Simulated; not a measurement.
AlN: single-point calculation

AlN (F-43m, 2 atoms in the cell), computed with DFT PBE, scalar-relativistic, plane waves, PAW, PAW set soft_1, no spin polarisation.

The structure derives from a Materials Project entry.

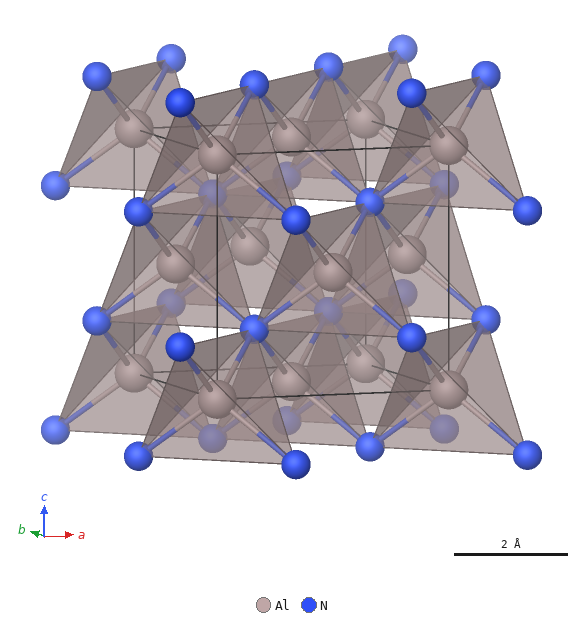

**Figure 1.** The structure as given in the input (polyhedral view of the cell 4 times as large as that of the calculation, set on its symmetry axes, seen slightly off an axis; polyhedra are completed across the faces of the cell). An atom can appear more than once, as a periodic image.

**Input**
```yaml
crystal:
  lattice:
    - [0.0, 2.1839935596, 2.1839935596]
    - [2.1839935596, 0.0, 2.1839935596]
    - [2.1839935596, 2.1839935596, 0.0]
  atoms:
    - { symbol: Al, position: [0.0, 0.0, 0.0] }
    - { symbol: "N", position: [0.75, 0.75, 0.75] }
basis:
  ecutwfc: 420
kpoints:
  mp_grid: { grid: [8, 8, 8] }
hamiltonian:
  xc: pbe
  pseudopotentials: { kind: paw, paw: { folder: soft_1 } }
scf:
  occupations: { method: gaussian, width: 0.1 }
output:
  forces: true
  stress: true
  eigenvalues: true
```

Run on 2 threads of Arm Neoverse N1, 98 GiB of memory available, shared host.

Launched with:
```bash
dft run input.yaml --threads 2 --pin off --max-ram 4096MiB --backend cpu --events-out ev --progress --plain --runs-dir out
```

**The program's output**
```
Engine: dft, aarch64-unknown-linux-gnu
Pseudopotentials: kind: paw
Pseudopotential: Al, paw, valence charge 3, recommended cutoff 420 eV (normal), [file]
Pseudopotential: N, paw, valence charge 5, recommended cutoff 420 eV (normal), [file]
Functional definition: PBE
  parameter kappa = 0.804
  parameter beta = 0.06672455060314922
  exchange = pbe_x(kappa = kappa, mu = beta*pi^2/3)
  correlation = pbe_c(beta = beta)
Crystal: 2 atoms, lattice volume = 20.835 Å³
Basis set: ecut = 420 eV, 411 PW (Γ), exchange–correlation on 48×48×48 points (8 copies of the dense FFT grid, shifted against one another)
Bands: 8, of which v1, the nominal top of the filled ones, is band 4 counted from 1 (3 counted from 0)
Symmetry: 24 space group operations
Space group: F-43m (ITA 216), of the structure as read, at distance tolerance 2.8e-5 Å
k-points: 29 of 512 (time reversal used)
Non-local potential: Al, projectors of the file, l = 0: 2, l = 1: 2, l = 2: 1
Non-local potential: N, projectors of the file, l = 0: 2, l = 1: 2, l = 2: 1
PAW form: soft (Blöchl's): semilocal exchange-correlation on the pseudo side does not see the compensation charge
PAW one-centre angular grid: Al, 110 points (default); XC on 64 Gauss nodes
PAW one-centre angular grid: N, 110 points (default); XC on 64 Gauss nodes
Initial density: superposition of atomic densities (chi_scale 0.1, normalization cell, long waves kept (reshape's long-wave potential 0.00 eV rms))
Initial wavefunctions: pseudopotential atomic-orbital guess
Functional: x = pbe(κ = 0.804, μ = 0.2195149727645171), c = pbe(β = 0.06672455060314922)
SCF iter   1: F=—  HF=-925.659150 eV  |F-HF|=—  |Δ(HF+E_count)|=         —  Δρ=1.39e-1  dr2=4.93e0  ethr=3.10e-3  ⟨swp⟩=4.3  Hψ=1638  notcnv=0
preconditioner: auto → none  [insulator: Δε(μ)=5.460 eV  Ē_g=16.566 eV  σ=0.100 eV  W_gap=1.00  n_scr=0 (ndim 8)  ℏωp=23.0 eV  f_vac=0.000  D(μ)=0.00/eV (n_scr^D=0)  ε∞_Penn≈2.9]
SCF iter   2: F=—  HF=-924.427731 eV  |F-HF|=—  |Δ(HF+E_count)|=    1.23e0  Δρ=7.75e-2  dr2=7.49e-1  ethr=3.10e-3  ⟨swp⟩=3.1  Hψ=775  notcnv=0
SCF iter   3: F=—  HF=-924.216356 eV  |F-HF|=—  |Δ(HF+E_count)|=   2.11e-1  Δρ=2.34e-2  dr2=5.67e-2  ethr=3.10e-3  ⟨swp⟩=2.4  Hψ=568  notcnv=0
SCF iter   4: F=—  HF=-924.209421 eV  |F-HF|=—  |Δ(HF+E_count)|=   6.94e-3  Δρ=1.48e-3  dr2=2.47e-4  ethr=7.09e-4  ⟨swp⟩=2.0  Hψ=348  notcnv=0
SCF iter   5: F=—  HF=-924.209341 eV  |F-HF|=—  |Δ(HF+E_count)|=   7.99e-5  Δρ=4.11e-4  dr2=9.31e-6  ethr=3.09e-6  ⟨swp⟩=2.7  Hψ=344  notcnv=0
SCF iter   6: F=—  HF=-924.209316 eV  |F-HF|=—  |Δ(HF+E_count)|=   2.45e-5  Δρ=3.29e-5  dr2=1.41e-7  ethr=1.16e-7  ⟨swp⟩=2.0  Hψ=348  notcnv=0
SCF iter   7: F=-924.209316 eV  HF=-924.209316 eV  |F-HF|=3.48e-9  |Δ(HF+E_count)|=   6.34e-8  Δρ=4.49e-6  dr2=2.60e-9  ethr=1.25e-9  ⟨swp⟩=4.9  Hψ=1076  notcnv=0
SCF 1 converged in 7 iterations: F = -924.209316 eV  dr2 = 2.60e-9
  greatest PAW one-centre occupation: 0.790 electrons in one spin orbital (limit 2), on the N atom at site 1 (counted from 0), in its partial waves of l = 0
```

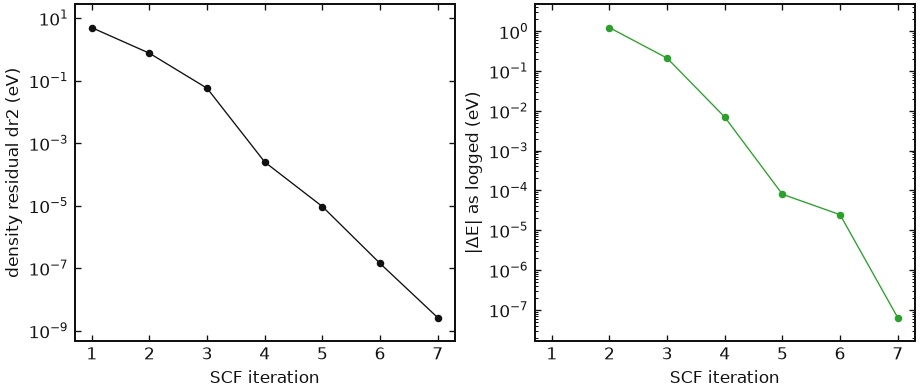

**Figure 2.** Convergence of the self-consistent field: density residual dr2 and size of the energy change against the SCF iteration. The residual falls at every step.

```
SCF converged after 7 iterations
Free energy (F): -924.209316 eV
Harris-Foulkes:  -924.209316 eV  (|F-HF|=3.48e-9)
Internal energy: -924.209316 eV  (E = F + TS)
E sigma→0 (E₀):  -924.209316 eV
Fermi energy:    8.625562 eV
--- Per-component energies (eV) ---
  E_band       = 15.340511
  E_kinetic    = 156.728057
  E_local      = -209.123698  (includes V_loc(G=0)·N_el)
  E_nonlocal   = 44.661048
  E_hartree    = 77.107575
  E_xc         = -99.068646
  E_vxc        = -107.005294  (∫ρ·V_xc dr)
  E_paw        = -597.910934  (= ΣΔE_a)
  E_vpaw       = -24.135710  (= ΣTr[D̂ρ^β])
  E_aug_tail   = 0.000836  (compensation charges beyond the density's cutoff)
  E_ewald      = -296.603555
  E_smearing   = -0.000000  (= −TS)
  E_closure    = 0.000000  (closes the sum)
  Σ components = -924.209316   (vs F -924.209316, Δ=0.00e0)
--- Forces (eV/Å), atoms counted from 1 ---
  atom   1  Al    -0.00000000    -0.00000000     0.00000000
  atom   2  N      0.00000000    -0.00000000    -0.00000000
  max |Σ_I F_I| component: 1.57e-16 eV/Å
--- Stress (GPa, compression-positive) ---
        4.772551       0.000000      -0.000000
       -0.000000       4.772551       0.000000
       -0.000000       0.000000       4.772551
  P = ⅓ Tr σ = 4.7726 GPa (47.726 kbar)
--- Band table (eV; the first three rows and the last of 29) ---
  k-point 0: bands = ["-7.9998", "6.9633", "6.9633", "6.9633", "11.1501", "19.5427", "19.5427", "19.5427"]
  k-point 1: bands = ["-7.7732", "5.7850", "6.8855", "6.8855", "12.0948", "18.9684", "19.7122", "19.7122"]
  k-point 2: bands = ["-7.1519", "3.7092", "6.7098", "6.7098", "13.4182", "17.9465", "19.2919", "19.2919"]
  k-point 28: bands = ["-5.2699", "3.1927", "3.5365", "4.2810", "13.0060", "18.3785", "18.9438", "19.1459"]
```

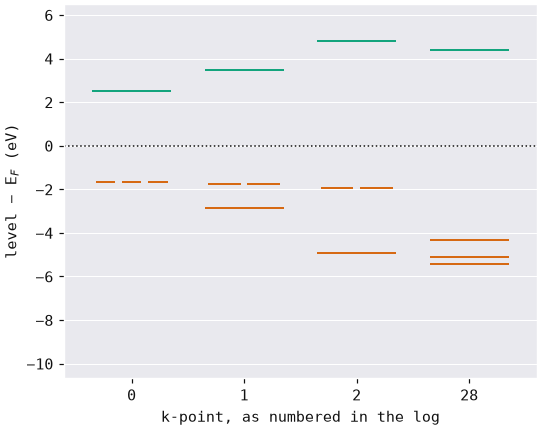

**Figure 3.** Kohn–Sham levels near the Fermi level (dotted) at the few k-points that the log prints; levels within 0.02 eV of each other stand side by side. Among these points the highest filled and lowest empty levels are 4.19 eV apart; the gap on the full mesh, 3.32 eV, has an edge at a point that isn't printed.

**Results in brief**

| quantity | value |
| --- | --- |
| outcome | converged |
| space group (tolerance 0.01 Å) | F-43m (216) |
| electrons treated | 8 |
| free energy | −924.2093 eV |
| Fermi energy | 8.626 eV |
| gap on the k-point mesh | 3.32 eV |
| pressure | 4.77 GPa |
| largest force (length of the vector) | under 0.001 eV/Å |
| wall time | 0.95 s (CPU time 1.5 s) |
| peak memory | 0.24 GiB |
